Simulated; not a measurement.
# Absorption coefficient of MgF₂

Sellaite (MgF₂), space group P4₂/mnm (No. 136); a = 4.625 Å and c = 3.052 Å. The run used LDA, from independent transitions between the bands, on a mesh of 6 × 6 × 10 k-points with the bands interpolated in between, with Gaussian lines of 0.17 eV full width. The curve follows from the dielectric function for the field along the optic axis.

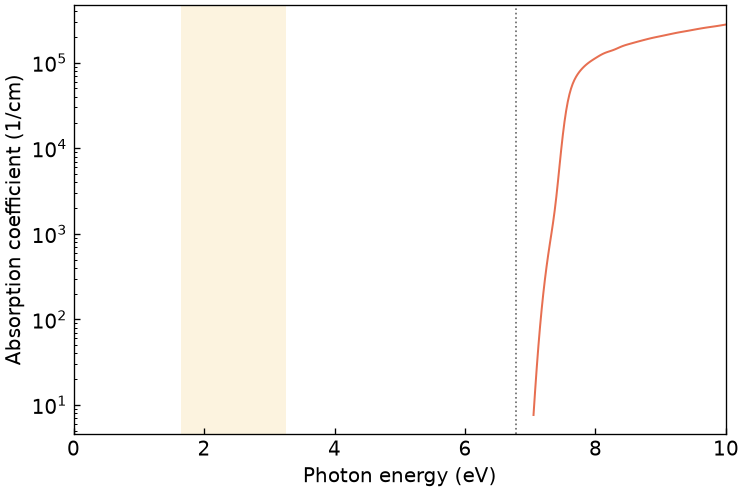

The dotted line marks the smallest vertical gap, 6.79 eV. The absorption curve is drawn from 7.0 eV on, since nearer the gap the width of the lines shapes it. At 8.0 eV the coefficient is 110000 per cm, so the intensity falls to 1/e within 88.3 nm. Visible light is shaded. All of it lies below the calculated gap, so a perfect crystal would be colourless at this level.

No excitons are included, and in a crystal with so wide a gap they dominate the measured onset. Local fields are left out too. LDA as a rule gives too small a gap, so direct absorption probably starts at a higher energy in the real crystal.

Run time: 46 s on 4 threads of AMD EPYC (Zen 3), shared host (SCF, optical response and bands, LDA, MgF2, 6 atoms, k-mesh 5×5×7, cutoff 420 eV, dense mesh 6×6×10).
